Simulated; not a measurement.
# SrRu2As2 (I4/mmm): from the first guess to the electronic structure, part 3 of 3

Aim: bring SrRu2As2 (I4/mmm) to zero pressure, then compute its bands, density of states and charges.

DFT r²SCAN, scalar-relativistic, plane waves, PAW (the target; the first runs use scalar-relativistic PBE).

## Step 7: Bands and density of states at the final cell

input.yaml reads:

```yaml
crystal:
  lattice:
    - [-2.0842596981, 2.0842596981, 5.7177936493]
    - [2.0842596981, -2.0842596981, 5.7177936493]
    - [2.0842596981, 2.0842596981, -5.7177936493]
  atoms:
    - { symbol: Sr, position: [0.0, 0.0, 0.0] }
    - { symbol: As, position: [0.6434604868, 0.6434604868, 0.0] }
    - { symbol: As, position: [0.3565395132, 0.3565395132, 0.0] }
    - { symbol: Ru, position: [0.25, 0.75, 0.5] }
    - { symbol: Ru, position: [0.75, 0.25, 0.5] }
basis:
  ecutwfc: 500
  ecutrho_ratio: 4
kpoints:
  mp_grid: { grid: [14, 14, 14] }
  band_path:
    path:
      - [[0.0, 0.0, 0.0], [0.0, 0.0, 0.5], [0.25, 0.25, 0.25], [0.0, 0.5, 0.0], [0.0, 0.0, 0.0], [0.5, 0.5, -0.5], [0.28321901, 0.71678099, -0.28321901]]
      - [[-0.28321901, 0.28321901, 0.28321901], [0.0, 0.0, 0.0]]
      - [[0.0, 0.0, 0.5], [-0.06643802, 0.06643802, 0.5]]
      - [[0.5, 0.5, -0.06643802], [0.5, 0.5, -0.5]]
    npoints: 14
hamiltonian:
  xc: r2scan
scf:
  occupations: { method: gaussian, width: 0.05 }
  n_extra_bands: 22
output:
  forces: true
  stress: true
  eigenvalues: true
  populations: true
  dos: { projected: true, de: 0.02, nscf_kmesh: { grid: [21, 21, 21] } }
  bader: true
```

Launch:

```
> dft run input.yaml --threads 4 --pin off --max-ram 10240MiB --backend cpu --events-out ev --progress --plain --runs-dir out
```

What it wrote:

```text
Warning: RAYON_NUM_THREADS=4 ignored (pool sized by the plan → 4); use --threads N
basis.fft_grid_basis auto: the FFT boxes are laid along the combinations [[1, 0, 1], [0, 1, 1], [0, 0, 1]] of the cell's own vectors, 4.169, 4.169 and 6.433 Å long. The dense box has 32×32×48 points. Along the cell's own vectors, as sized, it would have 48×48×48, 2.25 times as many. Of the 16 symmetry operations that the crystal satisfies within crystal.symmetry.tolerance (time reversal apart; of a slab, those that keep its plane) the dense box along the cell's own vectors carries 16, and the one as laid loses 12 of those. basis.fft_grid_basis: typed keeps the cell's own vectors: state it where this run's energies or levels are differenced outside the engine with another run's, or held beside a run that keeps those vectors.
scf.n_extra_bands = 22 over 36 filled bands (N_el = 72.0): the run solves 58 bands
Engine: dft, aarch64-unknown-linux-gnu
Pseudopotentials: kind: paw
Pseudopotential: Sr, paw, valence charge 10, recommended cutoff 500 eV (meta_gga), Sr.paw
Pseudopotential: As, paw, valence charge 15, recommended cutoff 500 eV (meta_gga), As.paw
Pseudopotential: Ru, paw, valence charge 16, recommended cutoff 500 eV (meta_gga), Ru.paw
Functional definition: r2SCAN
  parameter k0 = 0.174
  parameter k1 = 0.065
  parameter a1 = 4.9479
  exchange = r2scan_x(k0 = k0, k1 = k1, a1 = a1)
  correlation = r2scan_c
Crystal: 5 atoms, lattice volume = 99.356 Å³
Basis set: ecut = 500 eV, 2509 PW (Γ), FFT grids on a1+a3, a2+a3, a3, exchange–correlation on 128×128×192 points (64 copies of the dense FFT grid, shifted against one another)
Bands: 58, of which v1, the nominal top of the filled ones, is band 36 counted from 1 (35 counted from 0)
Symmetry: 16 space group operations
Space group: I4/mmm (ITA 139), of the structure as read, at distance tolerance 4.6e-5 Å
k-points: 244 of 2744
Non-local potential: Sr, projectors of the file, l = 0: 3, l = 1: 2, l = 2: 2
Non-local potential: As, projectors of the file, l = 0: 2, l = 1: 2, l = 2: 3, l = 3: 1
Non-local potential: Ru, projectors of the file, l = 0: 3, l = 1: 2, l = 2: 2, l = 3: 1
PAW form: soft (Blöchl's): semilocal exchange-correlation on the pseudo side does not see the compensation charge
PAW frozen core: Sr, regenerated for the run's functional (the file was generated under x = pbe(κ = 0.804, μ = 0.2195149727645171), c = pbe(β = 0.06672455060314922))
PAW frozen core: As, regenerated for the run's functional (the file was generated under x = pbe(κ = 0.804, μ = 0.2195149727645171), c = pbe(β = 0.06672455060314922))
PAW frozen core: Ru, regenerated for the run's functional (the file was generated under x = pbe(κ = 0.804, μ = 0.2195149727645171), c = pbe(β = 0.06672455060314922))
PAW one-centre angular grid: Sr, 302 points (default); XC on 160 Gauss nodes
PAW one-centre angular grid: As, 590 points (default); XC on 160 Gauss nodes
PAW one-centre angular grid: Ru, 590 points (default); XC on 160 Gauss nodes
Initial density: superposition of atomic densities (neutral atoms: chi_scale 0, normalization atom), corrected by the library's trained network
Initial wavefunctions: pseudopotential atomic-orbital guess
Functional: x = r2scan, c = r2scan; τ floored in thin density (d = 2e-4 eV/Å³)
SCF iter   1: F=—  HF=-25069.489623 eV  |F-HF|=—  |Δ(HF+E_count)|=         —  Δρ=7.19e-3  dr2=1.27e-1  dr2_τ=3.00e-2  ethr=1.77e-3  ⟨swp⟩=6.5  Hψ=61955  notcnv=0  defer=2280
preconditioner: auto → Kerker (q_TF=auto, 2.586 Å⁻¹)  [metal: Δε(μ)=0.002 eV  Ē_g=14.595 eV  σ=0.050 eV  W_gap=0.03  n_scr=32 (ndim 8)  ℏωp=21.7 eV  f_vac=0.001  D(μ)=1.51/eV (n_scr^D=10)]
SCF iter   2: F=—  HF=-25069.546755 eV  |F-HF|=—  |Δ(HF+E_count)|=   5.71e-2  Δρ=4.18e-3  dr2=3.16e-2  dr2_τ=1.66e-3  ethr=1.77e-4  ⟨swp⟩=2.4  Hψ=21351  notcnv=0  defer=3972
SCF iter   3: F=—  HF=-25069.544703 eV  |F-HF|=—  |Δ(HF+E_count)|=   2.05e-3  Δρ=1.87e-3  dr2=1.47e-2  dr2_τ=3.10e-4  ethr=4.39e-5  ⟨swp⟩=1.9  Hψ=11141  notcnv=0  defer=3972
SCF iter   4: F=—  HF=-25069.541876 eV  |F-HF|=—  |Δ(HF+E_count)|=   2.83e-3  Δρ=8.63e-4  dr2=1.76e-3  dr2_τ=1.98e-5  ethr=2.04e-5  ⟨swp⟩=2.0  Hψ=13490  notcnv=0  defer=3972
SCF iter   5: F=—  HF=-25069.541554 eV  |F-HF|=—  |Δ(HF+E_count)|=   3.22e-4  Δρ=4.11e-4  dr2=2.61e-4  dr2_τ=1.99e-5  ethr=2.44e-6  ⟨swp⟩=3.0  Hψ=18093  notcnv=0  defer=3972
SCF iter   6: F=—  HF=-25069.541532 eV  |F-HF|=—  |Δ(HF+E_count)|=   2.26e-5  Δρ=1.65e-4  dr2=4.34e-5  dr2_τ=2.15e-6  ethr=3.63e-7  ⟨swp⟩=2.0  Hψ=16757  notcnv=0  defer=3972
SCF iter   7: F=—  HF=-25069.541540 eV  |F-HF|=—  |Δ(HF+E_count)|=   8.40e-6  Δρ=5.21e-5  dr2=6.43e-6  dr2_τ=2.07e-7  ethr=6.03e-8  ⟨swp⟩=2.7  Hψ=20042  notcnv=0  defer=3972
SCF iter   8: F=—  HF=-25069.541541 eV  |F-HF|=—  |Δ(HF+E_count)|=   6.25e-7  Δρ=1.77e-5  dr2=9.85e-7  dr2_τ=9.85e-9  ethr=8.93e-9  ⟨swp⟩=2.0  Hψ=14223  notcnv=0  defer=3972
SCF iter   9: F=-25069.541541 eV  HF=-25069.541541 eV  |F-HF|=1.96e-8  |Δ(HF+E_count)|=   5.24e-8  Δρ=4.49e-6  dr2=4.31e-8  dr2_τ=1.17e-9  ethr=1.39e-10  ⟨swp⟩=12.7  Hψ=90651  notcnv=0
SCF 1 converged in 9 iterations: F = -25069.541541 eV  dr2 = 4.31e-8
NSCF: frozen V_eff on 130 k-points
NSCF: frozen V_eff on 726 k-points
SCF converged after 9 iterations
Free energy (F): -25069.541541 eV
Harris-Foulkes:  -25069.541541 eV  (|F-HF|=1.96e-8)
Internal energy: -25069.539641 eV  (E = F + TS)
E sigma→0 (E₀):  -25069.540591 eV
Entropy (-TS):   -0.001900 eV (-0.380 meV/atom)
Fermi energy:    14.063779 eV
--- Per-component energies (eV) ---
  E_band       = -849.149607
  E_kinetic    = 1489.635269
  E_local      = -8714.723913  (includes V_loc(G=0)·N_el)
  E_nonlocal   = -445.972307
  E_hartree    = 3857.973071
  E_xc         = -682.496993
  E_vxc        = -883.652476  (∫ρ·V_xc dr)
  E_paw        = -13374.306932  (= ΣΔE_a)
  E_vpaw       = -66.723632  (= ΣTr[D̂ρ^β])
  E_aug_tail   = 0.000170  (compensation charges beyond the density's cutoff)
  E_vtau       = 56.356412  (kinetic-family band-sum trace: ∫τ·v_τ [+ j·A + Jᵃ·Aᵃ] dr)
  E_ewald      = -7195.965243
  E_core_change = -3.682763  (= ΣΔE_core)
  E_smearing   = -0.001900  (= −TS)
  E_closure    = -0.000000  (closes the sum)
  Σ components = -25069.541541   (vs F -25069.541541, Δ=0.00e0)
--- Forces (eV/Å), atoms counted from 1 ---
  atom   1  Sr     0.00000000     0.00000000     0.00000000
  atom   2  As    -0.00000000    -0.00000000     0.00148269
  atom   3  As    -0.00000000     0.00000000    -0.00148269
  atom   4  Ru     0.00000000     0.00000000     0.00000000
  atom   5  Ru     0.00000000    -0.00000000     0.00000000
  max |Σ_I F_I| component: 3.04e-18 eV/Å
--- Stress (GPa, compression-positive) ---
       -0.044148      -0.000000       0.000000
       -0.000000      -0.044148       0.000000
        0.000000      -0.000000      -0.062754
  P = ⅓ Tr σ = -0.0504 GPa (-0.504 kbar)
--- Band table (eV; the first three rows and the last of 244) ---
  k-point 0: bands = ["-60.4060", "-60.3631", "-29.8731", "-29.8731", "-29.6396", "-29.6396", "-29.5820", "-29.5269", "-22.9920", "-22.5299", "-22.5299", "-22.5284", "-22.5239", "-22.5239", "-22.5234", "-22.5188", "-22.5133", "-22.5090", "-22.5066", "-4.3983", "-4.3983", "-4.3609", "0.8689", "2.3916", "7.8400", "9.1331", "9.1331", "9.4978", "10.0806", "10.8022", "10.8022", "12.8504", "13.1274", "13.7049", "13.9162", "13.9162", "15.1520", "15.2947", "16.4916", "17.0287", "17.0287", "18.6605", "19.0056", "19.2336", "20.2038", "20.2932", "20.2932", "20.3175", "23.3302", "23.3302", "23.9438", "23.9438", "24.2019", "24.8196", "25.4921", "26.5521", "27.2834", "27.6650"]
  k-point 1: bands = ["-60.4049", "-60.3642", "-29.8747", "-29.8606", "-29.6531", "-29.6385", "-29.5805", "-29.5280", "-22.9913", "-22.5302", "-22.5301", "-22.5284", "-22.5258", "-22.5244", "-22.5217", "-22.5188", "-22.5134", "-22.5088", "-22.5066", "-4.4094", "-4.4047", "-4.3580", "0.9384", "2.4008", "7.9279", "9.0091", "9.1861", "9.5309", "10.1767", "10.6449", "10.8376", "12.8060", "13.1259", "13.5768", "13.7626", "13.7952", "15.0641", "15.3512", "16.3124", "17.0059", "17.2807", "18.6152", "19.1735", "19.4514", "19.4904", "20.1627", "20.7001", "21.1616", "22.7440", "23.3131", "23.3877", "24.0399", "24.0887", "25.3509", "25.4735", "27.2058", "27.4460", "27.8435"]
  k-point 2: bands = ["-60.4019", "-60.3671", "-29.8793", "-29.8254", "-29.6905", "-29.6353", "-29.5761", "-29.5313", "-22.9894", "-22.5312", "-22.5308", "-22.5284", "-22.5280", "-22.5258", "-22.5199", "-22.5190", "-22.5137", "-22.5085", "-22.5065", "-4.4378", "-4.4228", "-4.3501", "1.1297", "2.4276", "8.1326", "8.7806", "9.3358", "9.6401", "10.2066", "10.4093", "10.9150", "12.7095", "13.0694", "13.2690", "13.4065", "13.4890", "14.8858", "15.4654", "15.8099", "17.3374", "17.8708", "18.2718", "18.9061", "19.3508", "19.8849", "20.1795", "21.3521", "21.9056", "21.9323", "23.2189", "23.2620", "24.0365", "24.4783", "25.3403", "25.7641", "26.9672", "28.3549", "28.5629"]
  k-point 243: bands = ["-60.4060", "-60.3631", "-29.8731", "-29.8731", "-29.6397", "-29.6397", "-29.5822", "-29.5268", "-22.9914", "-22.5279", "-22.5279", "-22.5261", "-22.5260", "-22.5260", "-22.5236", "-22.5211", "-22.5131", "-22.5088", "-22.5068", "-4.3968", "-4.3968", "-4.3913", "1.4289", "1.7735", "7.9026", "9.1138", "9.1138", "9.4977", "10.0894", "10.6711", "10.6711", "12.3174", "13.7135", "14.1791", "14.1791", "14.4273", "14.9217", "15.2946", "16.5622", "17.8648", "17.8648", "17.8795", "18.7904", "19.4416", "19.4416", "19.7317", "19.9891", "20.1413", "20.8474", "20.8474", "22.2676", "25.6397", "26.9565", "27.1099", "28.1317", "28.1670", "28.1670", "28.4107"]
--- Löwdin populations: 5 sites ---
  site symbol       q [e]
     0     Sr      8.3720
     1     As     15.3827
     2     As     15.3827
     3     Ru     16.1277
     4     Ru     16.1277
  spilling = 0.008433 (of n_electrons = 72.000000)
--- Bader charges: 5 sites ---
  site symbol  charge [e]  shift [e]
     0     Sr      1.4509     0.0000
     1     As     -0.4711     0.0016
     2     As     -0.4710     0.0016
     3     Ru     -0.2544     0.0016
     4     Ru     -0.2544     0.0016
  estimated error of the sums over rays = 6.2e-4 e
```

Run time: 3.2 min. Hardware: 4 threads of Arm Neoverse V1, shared host; peak memory 3 GiB.

Result: volume 19.871 Å³/atom, pressure -0.05 GPa, metallic.

Band energies at the corners of the path (eV from the Fermi level), the three nearest on each side:

```tsv
point	filled	empty
Γ	-0.36 -0.15 -0.15	1.09 1.23 2.43
X	-0.77 -0.75 -0.65	1.40 1.52 4.93
P	-0.76 -0.76 -0.65	1.46 1.46 5.31
N	-2.00 -1.34 -0.91	1.34 1.59 2.10
M	-3.39 -1.75 -0.35	0.12 0.12 0.36
S	-1.78 -1.60 -0.21	1.09 1.39 2.69
S0	-1.78 -1.60 -0.21	1.09 1.39 2.69
R	-0.66 -0.57 -0.32	1.40 1.59 4.96
G	-0.66 -0.57 -0.32	1.40 1.59 4.96
```

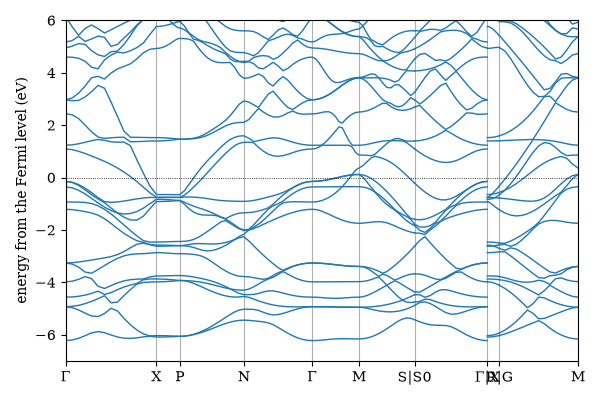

Bands along the path. Levels are joined in order of energy over 14 intervals a leg, so crossings can look like kinks. Deeper bands lie below the window.

Counts of states by energy window, in eV from the Fermi level:

```tsv
from	to	total	Ru 4d	As 4p
-7	-6	0.24	0.08	0.12
-6	-5	3.51	1.17	1.78
-5	-4	4.64	2.06	2.31
-4	-3	4.15	2.04	1.89
-3	-2	2.87	2.37	0.27
-2	-1	4.90	4.28	0.30
-1	0	3.63	2.79	0.51
0	1	1.70	0.73	0.51
1	2	3.94	2.04	1.05
2	3	1.93	0.58	0.67
3	4	1.74	0.29	0.44
4	5	4.09	0.39	0.43
5	6	4.46	0.24	0.37
```

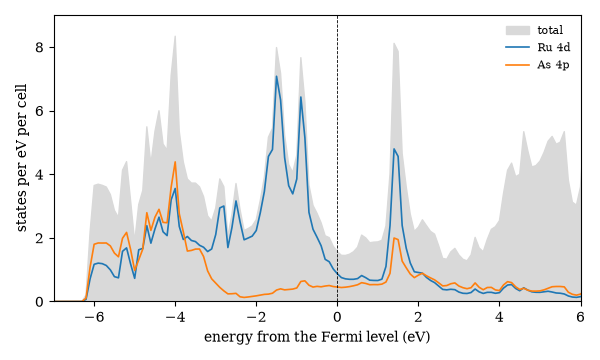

Total and projected density of states, in bins of 0.1 eV; the range shown is -7 to 6 eV.

The projection uses the shells of the potentials' files: it has no valence p orbitals on Sr, Ru, nor d on Sr, so such weight is missing from the shares.

## Step 8: Summary of results

This closing draws on all 3 parts.

| quantity | value |
| --- | --- |
| space group | I4/mmm (No. 139) |
| conventional cell | a = 4.169 Å, b = 4.169 Å, c = 11.436 Å, α = 90.00°, β = 90.00°, γ = 90.00° |
| volume | 19.871 Å³/atom |
| pressure | -0.05 GPa |
| gap | none (metal) |
| states at the Fermi level | 1.6 per eV per cell |
| Bader charges | Sr +1.45; As -0.47; Ru -0.25 e |

**Reading.** The volume stayed near 19.87 Å³/atom, where the pressure is zero within 0.05 GPa. r²SCAN puts the volume about 1 % below the PBE estimate, which also had a coarser mesh. There is no gap at this level of theory; the largest share of the states at the Fermi level is Ru 4d (61 % of the projected weight, then As 4p with 31 %). The Bader partition leaves Sr most positive, at +1.45 e. Against the measured lattice constant a of SrRu2As2, 4.1713 Å (powder; “Magnetic, Thermal, and Transport Properties of Layered Arsenides BaRu2As2 and SrRu2As2”, 2009, arxiv:0901.4582), the calculated 4.169 Å is off by -0.1 %. The calculation is for 0 K without zero-point motion. A measured lattice constant c of SrRu2As2 is 11.1845 Å (powder; “Magnetic, Thermal, and Transport Properties of Layered Arsenides BaRu2As2 and SrRu2As2”, 2009, arxiv:0901.4582); the calculated 11.436 Å misses it by +2.2 %.
